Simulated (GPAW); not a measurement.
# Energy loss in AlN at growing momentum

AlN in the cubic space group F4̄3m, a = 4.368 Å. GPAW computed the loss function with PBE in the random-phase approximation, with local fields, on 14 × 14 × 14 k-points and with Lorentzian lines of 0.30 eV full width. Each curve belongs to one momentum that the fast electron hands over, and is widened by a Gaussian of 0.8 eV, much as a spectrometer would do.

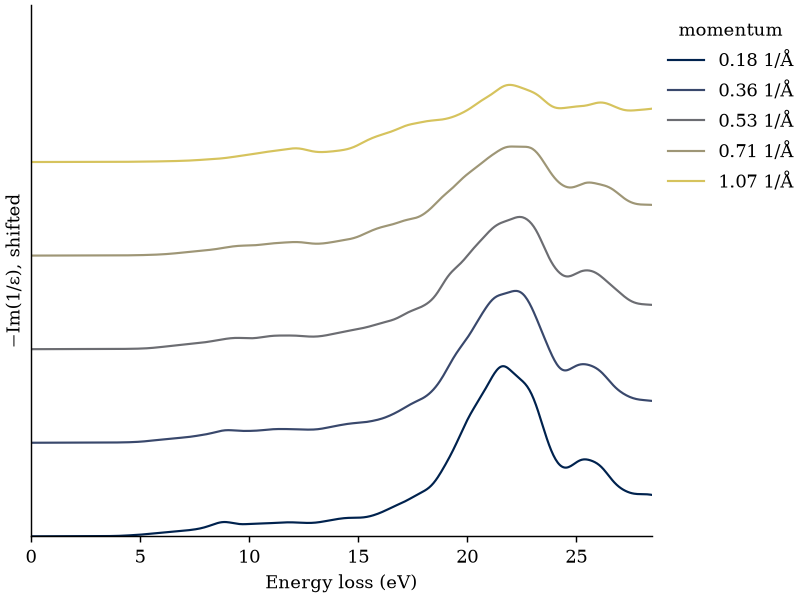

| momentum (1/Å) | highest point (eV) | its height |
| --- | --- | --- |
| 0.18 | 21.7 | 2.81 |
| 0.36 | 22.2 | 2.51 |
| 0.53 | 22.4 | 2.19 |
| 0.71 | 22.1 | 1.80 |
| 1.07 | 22.0 | 1.28 |

The highest point hardly moves, staying within 0.7 eV, while its height goes from 2.81 to 1.28. The momentum points along a body diagonal of the cube.

Small ripples in the curves can come from the mesh. PBE's too small a gap and the missing excitons shift and reshape the losses near the onset. This is not the usual form of AlN, which has the space group P6₃mc.

Measured cost of this study's runs, whether or not they are used above (GPAW, PBE, AlN, 2 atoms, cutoff 500 eV), all on 1 thread of Intel Xeon Platinum 8559C (Emerald Rapids), shared host:

| run | k-mesh | local-field cutoff | wall time |
| --- | --- | --- | --- |
| SCF | 9×9×9 | – | 3.1 s |
| states at fixed density | 14×14×14 | – | 11 s |
| loss spectrum | 14×14×14 | 50 eV | 15 s |

Each time is that of one step. Some steps read the files of earlier runs, which need not all be listed here.
